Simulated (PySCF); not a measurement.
# SiI4: electronic structure in real space

For SiI4, the scripts below analyse its density (charges, bond critical points, surface potential), see where an electron leaves and enters and measure its response to a uniform field.

The runs use PySCF 2.14.0; levels as typed in each script, gas phase, geometry from GFN2-xTB.

**1. The starting structure**

5 atoms, charge 0, spin multiplicity 1.

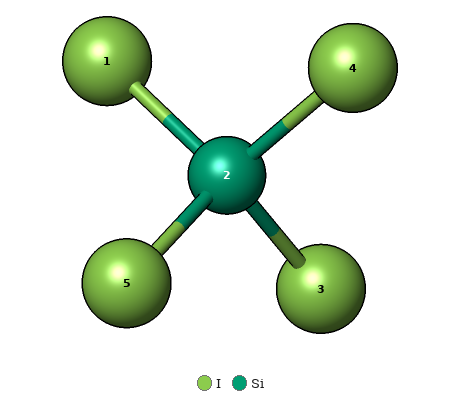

The structure; iodine green, silicon teal; atoms are numbered from 1 in the order of the file.

Geometry (Å):

| atom | x (Å) | y (Å) | z (Å) |
| --- | --- | --- | --- |
| I1 | -1.3671 | 1.4851 | -1.4268 |
| Si2 | 0.0000 | -0.0004 | 0.0000 |
| I3 | 1.3671 | -1.4851 | -1.4268 |
| I4 | 1.4853 | 1.3669 | 1.4268 |
| I5 | -1.4853 | -1.3668 | 1.4268 |

**2. Density, bond paths and surface potential (B3LYP/def2-svpd)**

File input.py:

```python
import numpy as np
from pyscf import gto, scf, dft
from pyscf.scf import atom_ks, atom_hf
from scipy.linalg import block_diag

def solve(mol, dm0=None, hcore=None):
    mf = (dft.UKS if mol.spin else dft.RKS)(mol, xc='b3lyp')
    mf.grids.level = 3
    mf = mf.density_fit(auxbasis='def2-universal-jkfit')
    mf.conv_tol, mf.max_cycle = 1e-8, 80
    if hcore is not None:
        mf.get_hcore = lambda *args: hcore
    mf.kernel(dm0)
    if not mf.converged:
        mf = mf.newton().run(mf.mo_coeff, mf.mo_occ, max_cycle=30)
    assert mf.converged, 'SCF not converged'
    return mf

mol = gto.M(atom='''
I     -1.36706     1.48514    -1.42685
Si    -0.00004    -0.00042    -0.00002
I      1.36706    -1.48509    -1.42685
I      1.48535     1.36687     1.42685
I     -1.48535    -1.36681     1.42685
''', basis='def2-svpd', ecp={'I': 'def2-svpd'}, charge=0, spin=0, verbose=4)
mf = solve(mol)
mf.analyze()
# spherically averaged free atoms, for the promolecule
atom_ks.AtomSphAverageRKS.init_guess_by_vsap = lambda self, mol=None: self.init_guess_by_minao(mol)  # core potentials
atm = atom_ks.get_atm_nrks(mol, xc='b3lyp')
pro = block_diag(*[(atm[a[0]][2] * atm[a[0]][3]) @ atm[a[0]][2].T for a in mol._atom])
np.savez('result.npz', e=mf.e_tot, c=mf.mo_coeff, occ=mf.mo_occ, eps=mf.mo_energy, pro=pro, dip=mf.dip_moment(verbose=0), s2=mf.spin_square()[0])
```

Command:

```sh
$ OMP_NUM_THREADS=1 python input.py
```

Output:

```text
[ENV] PYSCF_TMPDIR <dir>
[ENV] PYSCF_MAX_MEMORY 2200
[INPUT] verbose = 4
[INPUT] num. atoms = 5
[INPUT] num. electrons = 114
[INPUT] charge = 0
[INPUT] spin (= nelec alpha-beta = 2S) = 0
[INPUT] symmetry False subgroup None
[INPUT] Mole.unit = angstrom
[INPUT] Symbol           X                Y                Z      unit          X                Y                Z       unit  Magmom
[INPUT]  1 I     -1.367060000000   1.485140000000  -1.426850000000 AA   -2.583368995848   2.806507856637  -2.696355720836 Bohr   0.0
[INPUT]  2 Si    -0.000040000000  -0.000420000000  -0.000020000000 AA   -0.000075589045  -0.000793684972  -0.000037794522 Bohr   0.0
[INPUT]  3 I      1.367060000000  -1.485090000000  -1.426850000000 AA    2.583368995848  -2.806413370330  -2.696355720836 Bohr   0.0
[INPUT]  4 I      1.485350000000   1.366870000000   1.426850000000 AA    2.806904699123   2.583009947884   2.696355720836 Bohr   0.0
[INPUT]  5 I     -1.485350000000  -1.366810000000   1.426850000000 AA   -2.806904699123  -2.582896564317   2.696355720836 Bohr   0.0

nuclear repulsion = 791.308788394964
number of shells = 62
number of NR pGTOs = 322
number of NR cGTOs = 164
basis = def2-svpd
ecp = {'I': 'def2-svpd'}

******** <class 'pyscf.df.df_jk.DFRKS'> ********
method = DFRKS
initial guess = minao
damping factor = 0
level_shift factor = 0
DIIS = <class 'pyscf.scf.diis.CDIIS'>
diis_start_cycle = 1
diis_space = 8
diis_damp = 0
SCF conv_tol = 1e-08
SCF conv_tol_grad = None
SCF max_cycles = 80
direct_scf = False
XC library pyscf.dft.libxc version 7.0.0
    S. Lehtola, C. Steigemann, M. J.T. Oliveira, and M. A.L. Marques.,  SoftwareX 7, 1–5 (2018)
XC functionals = b3lyp
    P. J. Stephens, F. J. Devlin, C. F. Chabalowski, and M. J. Frisch.,  J. Phys. Chem. 98, 11623 (1994)
radial grids:
    Treutler-Ahlrichs [JCP 102, 346 (1995); DOI:10.1063/1.469408] (M4) radial grids

becke partition: Becke, JCP 88, 2547 (1988); DOI:10.1063/1.454033
pruning grids: <function nwchem_prune at 0x73677fc73600>
grids dens level: 3
symmetrized grids: False
atomic radii adjust function: <function treutler_atomic_radii_adjust at 0x73677fc73ba0>
small_rho_cutoff = 0
Set gradient conv threshold to 0.0001
Initial guess from minao.
tot grids = 107016
******** <class 'pyscf.df.df.DF'> ********
auxbasis = def2-universal-jkfit
init E= -1353.0345685329
  HOMO = -1.87200901280081  LUMO = -1.66261010367324  gap/eV = 5.69803
cycle= 1 E= -1475.51053105151  delta_E= -122  |g|= 5.78  |ddm|= 19.9
  HOMO = -0.0141667600001274  LUMO = 0.0202775099527932  gap/eV = 0.93728
cycle= 2 E= -1476.78466019035  delta_E= -1.27  |g|= 4.49  |ddm|= 18.5
  HOMO = -0.331841087672808  LUMO = -0.130987596115219  gap/eV = 5.46550
cycle= 3 E= -1480.48838482679  delta_E= -3.7  |g|= 0.867  |ddm|=  7.7
  HOMO = -0.310902274921412  LUMO = -0.18790267447392  gap/eV = 3.34699
cycle= 4 E= -1480.40539092458  delta_E= 0.083  |g|= 1.02  |ddm|= 2.85
  HOMO = -0.267588254835969  LUMO = -0.116574308751069  gap/eV = 4.10930
cycle= 5 E= -1480.75170590063  delta_E= -0.346  |g|= 0.0439  |ddm|= 1.53
  HOMO = -0.275257545214053  LUMO = -0.121283806181459  gap/eV = 4.18984
cycle= 6 E= -1480.7522423988  delta_E= -0.000536  |g|= 0.00756  |ddm|= 0.126
  HOMO = -0.274548772756719  LUMO = -0.120515568043935  gap/eV = 4.19146
cycle= 7 E= -1480.75226252156  delta_E= -2.01e-05  |g|= 0.00057  |ddm|= 0.0122
  HOMO = -0.274557772530734  LUMO = -0.120454538680775  gap/eV = 4.19336
cycle= 8 E= -1480.75226262997  delta_E= -1.08e-07  |g|= 0.000143  |ddm|= 0.00246
  HOMO = -0.274551616866437  LUMO = -0.120459548935756  gap/eV = 4.19306
cycle= 9 E= -1480.75226263547  delta_E= -5.5e-09  |g|= 8.28e-05  |ddm|= 0.000389
  HOMO = -0.274563199640582  LUMO = -0.120466237803747  gap/eV = 4.19319
Extra cycle  E= -1480.75226263331  delta_E= 2.15e-09  |g|= 0.000112  |ddm|= 0.000352
converged SCF energy = -1480.75226263331
**** SCF Summaries ****
Total Energy =                       -1480.752262633313194
Nuclear Repulsion Energy =             791.308788394963585
One-electron Energy =                -4052.246273387439032
Two-electron Energy =                 1780.185222359162253
Two-electron Coulomb Energy =         1890.454276271251956
DFT Exchange-Correlation Energy =     -110.269053912089689
HOMO-LUMO gap [eV] =                     4.193191913051323
**** MO energy ****
MO #1   energy= -66.2506742749893  occ= 2
MO #2   energy= -6.86422417244182  occ= 2
MO #3   energy= -6.86422362859713  occ= 2
MO #4   energy= -6.86420892746489  occ= 2
MO #5   energy= -6.86420673422675  occ= 2
MO #6   energy= -5.40576599257314  occ= 2
MO #7   energy= -4.88956629820532  occ= 2
MO #8   energy= -4.88956563855159  occ= 2
MO #9   energy= -4.88955055128383  occ= 2
MO #10  energy= -4.8895482876439   occ= 2
MO #11  energy= -4.8771762936254   occ= 2
MO #12  energy= -4.87717580660021  occ= 2
MO #13  energy= -4.87717460601631  occ= 2
MO #14  energy= -4.8771740828397   occ= 2
MO #15  energy= -4.87715993130008  occ= 2
MO #16  energy= -4.87715834284043  occ= 2
MO #17  energy= -4.87715755254482  occ= 2
MO #18  energy= -4.87715596483442  occ= 2
MO #19  energy= -3.76791218329026  occ= 2
MO #20  energy= -3.76791199808734  occ= 2
MO #21  energy= -3.76791162932763  occ= 2
MO #22  energy= -1.93775833067186  occ= 2
MO #23  energy= -1.93773148676841  occ= 2
MO #24  energy= -1.9377188866949   occ= 2
MO #25  energy= -1.93771123366853  occ= 2
MO #26  energy= -1.9336747740724   occ= 2
MO #27  energy= -1.93367168831688  occ= 2
MO #28  energy= -1.93366459359425  occ= 2
MO #29  energy= -1.93365846123985  occ= 2
MO #30  energy= -1.93365277018709  occ= 2
MO #31  energy= -1.93364034467624  occ= 2
MO #32  energy= -1.93363759762634  occ= 2
MO #33  energy= -1.93363398404545  occ= 2
MO #34  energy= -1.92306172963326  occ= 2
MO #35  energy= -1.92306060862348  occ= 2
MO #36  energy= -1.92306006710678  occ= 2
MO #37  energy= -1.92305814970175  occ= 2
MO #38  energy= -1.9230430651911   occ= 2
MO #39  energy= -1.92304143326619  occ= 2
MO #40  energy= -1.92304018084502  occ= 2
MO #41  energy= -1.92303825046337  occ= 2
MO #42  energy= -0.753332996034909 occ= 2
MO #43  energy= -0.714238439530363 occ= 2
MO #44  energy= -0.714210643206435 occ= 2
MO #45  energy= -0.714179236833818 occ= 2
MO #46  energy= -0.516622834563819 occ= 2
MO #47  energy= -0.381245620691261 occ= 2
MO #48  energy= -0.381222665398094 occ= 2
MO #49  energy= -0.38119374319175  occ= 2
MO #50  energy= -0.305942013591746 occ= 2
MO #51  energy= -0.305919245881023 occ= 2
MO #52  energy= -0.296305998379067 occ= 2
MO #53  energy= -0.296300227958893 occ= 2
MO #54  energy= -0.296292972129974 occ= 2
MO #55  energy= -0.274582532777343 occ= 2
MO #56  energy= -0.274573689518753 occ= 2
MO #57  energy= -0.274563199640582 occ= 2
MO #58  energy= -0.120466237803747 occ= 0
MO #59  energy= -0.0481034139462664 occ= 0
MO #60  energy= -0.0480508973299096 occ= 0
MO #61  energy= -0.048009279685346 occ= 0
MO #62  energy= -0.00236062524747693 occ= 0
MO #63  energy= 0.0151542165098737 occ= 0
MO #64  energy= 0.0151557629815718 occ= 0
MO #65  energy= 0.0151581200096038 occ= 0
...
pop of  2 I 6dyz          0.16445
pop of  2 I 6dz^2         0.16187
pop of  2 I 6dxz          0.16349
pop of  2 I 6dx2-y2       0.02261
pop of  3 I 4s            1.78301
pop of  3 I 5s            1.93238
pop of  3 I 6s            0.06822
pop of  3 I 7s            0.15696
pop of  3 I 8s            0.11752
pop of  3 I 4px           0.03223
pop of  3 I 4py           0.41689
pop of  3 I 4pz           0.41741
pop of  3 I 5px           1.80341
pop of  3 I 5py           1.61342
pop of  3 I 5pz           1.61369
pop of  3 I 6px           0.16211
pop of  3 I 6py           1.23561
pop of  3 I 6pz           1.28998
pop of  3 I 7px           1.20053
pop of  3 I 7py           0.03382
pop of  3 I 7pz           0.03124
pop of  3 I 8px           0.11613
pop of  3 I 8py           0.02472
pop of  3 I 8pz           0.02596
pop of  3 I 4dxy          1.73990
pop of  3 I 4dyz          1.73757
pop of  3 I 4dz^2         1.74019
pop of  3 I 4dxz          1.73759
pop of  3 I 4dx2-y2       1.99870
pop of  3 I 5dxy          0.09616
pop of  3 I 5dyz          0.09799
pop of  3 I 5dz^2         0.09548
pop of  3 I 5dxz          0.09877
pop of  3 I 5dx2-y2       0.00300
pop of  3 I 6dxy          0.16187
pop of  3 I 6dyz          0.16444
pop of  3 I 6dz^2         0.16181
pop of  3 I 6dxz          0.16349
pop of  3 I 6dx2-y2       0.02260
pop of  4 I 4s            1.78301
pop of  4 I 5s            1.93235
pop of  4 I 6s            0.06826
pop of  4 I 7s            0.15695
pop of  4 I 8s            0.11751
pop of  4 I 4px           0.03223
pop of  4 I 4py           0.41689
pop of  4 I 4pz           0.41741
pop of  4 I 5px           1.80341
pop of  4 I 5py           1.61342
pop of  4 I 5pz           1.61369
pop of  4 I 6px           0.16209
pop of  4 I 6py           1.23519
pop of  4 I 6pz           1.28998
pop of  4 I 7px           1.20007
pop of  4 I 7py           0.03384
pop of  4 I 7pz           0.03125
pop of  4 I 8px           0.11614
pop of  4 I 8py           0.02472
pop of  4 I 8pz           0.02597
pop of  4 I 4dxy          1.73989
pop of  4 I 4dyz          1.73756
pop of  4 I 4dz^2         1.74019
pop of  4 I 4dxz          1.73759
pop of  4 I 4dx2-y2       1.99870
pop of  4 I 5dxy          0.09616
pop of  4 I 5dyz          0.09798
pop of  4 I 5dz^2         0.09547
pop of  4 I 5dxz          0.09877
pop of  4 I 5dx2-y2       0.00300
pop of  4 I 6dxy          0.16187
pop of  4 I 6dyz          0.16445
pop of  4 I 6dz^2         0.16181
pop of  4 I 6dxz          0.16349
pop of  4 I 6dx2-y2       0.02260
 ** Mulliken atomic charges  **
charge of    0I =      0.90530
charge of    1Si =     -3.62269
charge of    2I =      0.90610
charge of    3I =      0.90520
charge of    4I =      0.90609
Dipole moment(X, Y, Z, Debye): -0.00050, -0.00541, -0.00034
Spherically averaged atomic KS for {'Si', 'I'}

******** <class 'pyscf.scf.atom_ks.AtomSphAverageRKS'> ********
method = AtomSphAverageRKS
initial guess = vsap
damping factor = 0
level_shift factor = 0
diis_start_cycle = 1
diis_space = 12
SCF conv_tol = 1e-09
SCF conv_tol_grad = None
SCF max_cycles = 50
direct_scf = True
direct_scf_tol = 1e-13
XC library pyscf.dft.libxc version 7.0.0
    S. Lehtola, C. Steigemann, M. J.T. Oliveira, and M. A.L. Marques.,  SoftwareX 7, 1–5 (2018)
XC functionals = b3lyp
    P. J. Stephens, F. J. Devlin, C. F. Chabalowski, and M. J. Frisch.,  J. Phys. Chem. 98, 11623 (1994)
radial grids:
    Treutler-Ahlrichs [JCP 102, 346 (1995); DOI:10.1063/1.469408] (M4) radial grids

becke partition: Becke, JCP 88, 2547 (1988); DOI:10.1063/1.454033
pruning grids: <function nwchem_prune at 0x73677fc73600>
grids dens level: 3
symmetrized grids: False
atomic radii adjust function: <function treutler_atomic_radii_adjust at 0x73677fc73ba0>
User specified grid scheme (100, 434)
small_rho_cutoff = 0
Set gradient conv threshold to 3.16228e-05
tot grids = 22968
init E= 524.792891963768
cycle= 1 E= 494.637244183317  delta_E= -30.2  |g|=    0  |ddm|= 8.28
cycle= 2 E= 494.254540814969  delta_E= -0.383  |g|=    0  |ddm|= 6.63
cycle= 3 E= 493.595841541477  delta_E= -0.659  |g|=    0  |ddm|= 2.75
cycle= 4 E= 493.582518267816  delta_E= -0.0133  |g|=    0  |ddm|= 1.03
cycle= 5 E= 493.569873979213  delta_E= -0.0126  |g|=    0  |ddm|= 0.489
cycle= 6 E= 493.569532726082  delta_E= -0.000341  |g|=    0  |ddm|= 0.158
cycle= 7 E= 493.569221249476  delta_E= -0.000311  |g|=    0  |ddm|= 0.0782
cycle= 8 E= 493.569213378269  delta_E= -7.87e-06  |g|=    0  |ddm|= 0.0238
cycle= 9 E= 493.569206282468  delta_E= -7.1e-06  |g|=    0  |ddm|= 0.0119
cycle= 10 E= 493.56920610155  delta_E= -1.81e-07  |g|=    0  |ddm|= 0.0036
cycle= 11 E= 493.569205938759  delta_E= -1.63e-07  |g|=    0  |ddm|= 0.0018
cycle= 12 E= 493.569205934602  delta_E= -4.16e-09  |g|=    0  |ddm|= 0.000546
cycle= 13 E= 493.569205930752  delta_E= -3.85e-09  |g|=    0  |ddm|= 0.000193
cycle= 14 E= 493.569205930689  delta_E= -6.36e-11  |g|=    0  |ddm|= 1.96e-05
Extra cycle  E= 493.569205930683  delta_E= -6.08e-12  |g|=    0  |ddm|= 1.89e-05
Atomic HF for atom  I  converged. SCF energy = 493.569205930683

******** <class 'pyscf.scf.atom_ks.AtomSphAverageRKS'> ********
method = AtomSphAverageRKS
initial guess = vsap
damping factor = 0
level_shift factor = 0
diis_start_cycle = 1
diis_space = 12
SCF conv_tol = 1e-09
SCF conv_tol_grad = None
SCF max_cycles = 50
direct_scf = True
direct_scf_tol = 1e-13
XC library pyscf.dft.libxc version 7.0.0
    S. Lehtola, C. Steigemann, M. J.T. Oliveira, and M. A.L. Marques.,  SoftwareX 7, 1–5 (2018)
XC functionals = b3lyp
    P. J. Stephens, F. J. Devlin, C. F. Chabalowski, and M. J. Frisch.,  J. Phys. Chem. 98, 11623 (1994)
radial grids:
    Treutler-Ahlrichs [JCP 102, 346 (1995); DOI:10.1063/1.469408] (M4) radial grids

becke partition: Becke, JCP 88, 2547 (1988); DOI:10.1063/1.454033
pruning grids: <function nwchem_prune at 0x73677fc73600>
grids dens level: 3
symmetrized grids: False
atomic radii adjust function: <function treutler_atomic_radii_adjust at 0x73677fc73ba0>
User specified grid scheme (100, 434)
small_rho_cutoff = 0
Set gradient conv threshold to 3.16228e-05
tot grids = 24008
init E= 502.102428517039
cycle= 1 E= 502.080303190656  delta_E= -0.0221  |g|=    0  |ddm|= 0.353
cycle= 2 E= 502.079559845034  delta_E= -0.000743  |g|=    0  |ddm|= 0.222
cycle= 3 E= 502.079431110454  delta_E= -0.000129  |g|=    0  |ddm|= 0.0872
cycle= 4 E= 502.079408430442  delta_E= -2.27e-05  |g|=    0  |ddm|= 0.0366
cycle= 5 E= 502.079404437794  delta_E= -3.99e-06  |g|=    0  |ddm|= 0.0154
cycle= 6 E= 502.079403734455  delta_E= -7.03e-07  |g|=    0  |ddm|= 0.00645
cycle= 7 E= 502.079403610587  delta_E= -1.24e-07  |g|=    0  |ddm|= 0.00271
cycle= 8 E= 502.07940358877  delta_E= -2.18e-08  |g|=    0  |ddm|= 0.00114
cycle= 9 E= 502.079403584928  delta_E= -3.84e-09  |g|=    0  |ddm|= 0.000477
cycle= 10 E= 502.079403584251  delta_E= -6.77e-10  |g|=    0  |ddm|= 0.0002
Extra cycle  E= 502.079403584132  delta_E= -1.19e-10  |g|=    0  |ddm|= 8.4e-05
Atomic HF for atom  Si  converged. SCF energy = 502.079403584132
```

Wall time 12 s (1 thread of Intel Xeon 6975P-C (Granite Rapids), shared host); peak memory 0.69 GiB.

The free atoms at the end serve only for the promolecule density; their printed energies are not used.

**3. Post-processing**

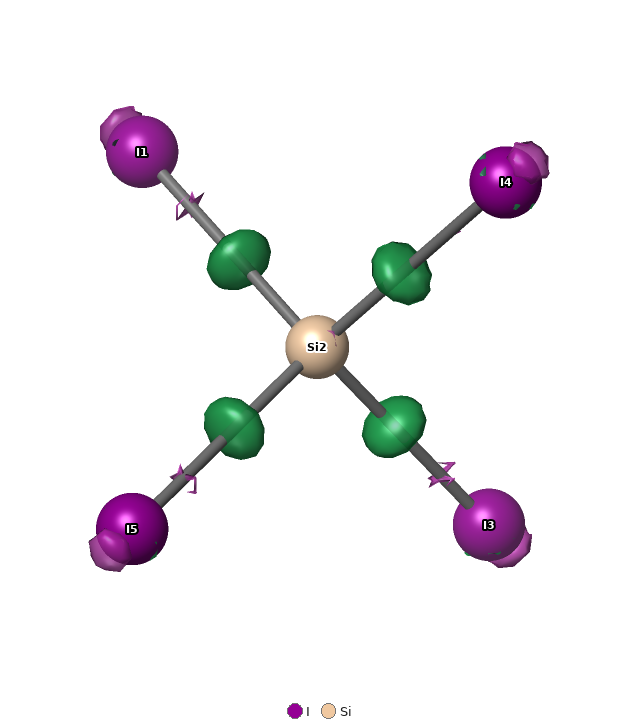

Deformation density (molecule less spherical, spin-averaged free atoms at the same positions), surfaces at ±0.1 e/Å³; green: gain, purple: loss.

> Describe the bonding that the map shows.

Si2–I3, Si2–I5, I1–Si2 and Si2–I4: +0.09 e/Å³ at the bond critical point (bond length 2.47 Å). In all, 1.2 electrons are displaced relative to the promolecule. A small or negative value marks a very polar bond or one between electron-rich atoms, whose free-atom densities already overlap strongly.

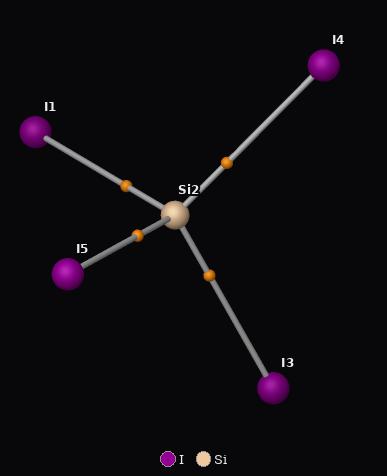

Molecular graph of the electron density (QTAIM): bond paths, bond critical points (orange), ring points (yellow, if any); weak paths are dashed.

> How many critical points of each kind are there, and does the count close?

5 nuclei, 4 bond, 0 ring and 0 cage critical points: 5 − 4 + 0 − 0 = 1, as the Poincaré–Hopf relation requires.

> What does the calculation give at each kind of bond critical point?

```csv
bond,length (Å),ρ (a.u.),∇²ρ (a.u.),ε,H (a.u.)
Si2–I3 (×4),2.472,0.081,−0.07,0.00,−0.050
```

> What kind of interaction is Si2–I3?

Shared-shell (covalent): ρ = 0.081, ∇²ρ = −0.07, H = −0.050 a.u.

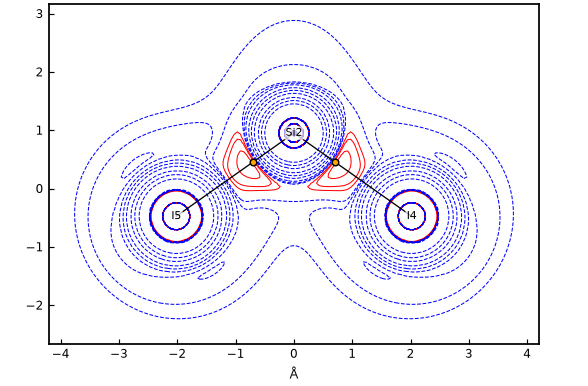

Negative Laplacian of the density (−∇²ρ) in the plane of Si2, I4 and I5 (solid red lines positive, dashed blue lines negative, contours at ±0.02 to ±8 a.u.), with bond paths and bond critical points (dots).

> Sort the bonds in the plane by the sign of ∇²ρ at their critical points.

Concentrated (∇²ρ < 0): Si2–I5 and Si2–I4 (−0.07 a.u.). At none is it depleted.

> Where along Si2–I5 does the critical point lie?

0.86 Å from Si2 and 1.61 Å from I5.

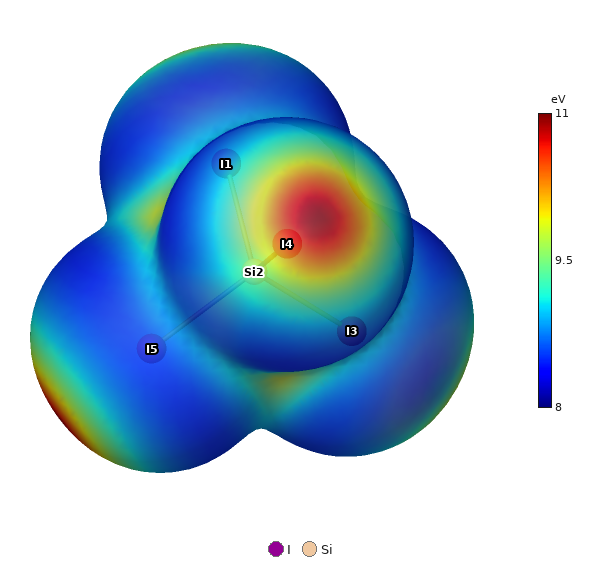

Average local ionisation energy on the surface of electron density 0.001 a.u.

> Which sites does this map single out for attack by an electrophile?

The lowest local ionisation energy is 8.5 eV, 2.5 Å from I3, and at symmetry-equivalent points. For comparison, the highest occupied orbital lies at −7.5 eV.

(Part 1 of 3 ends here.)
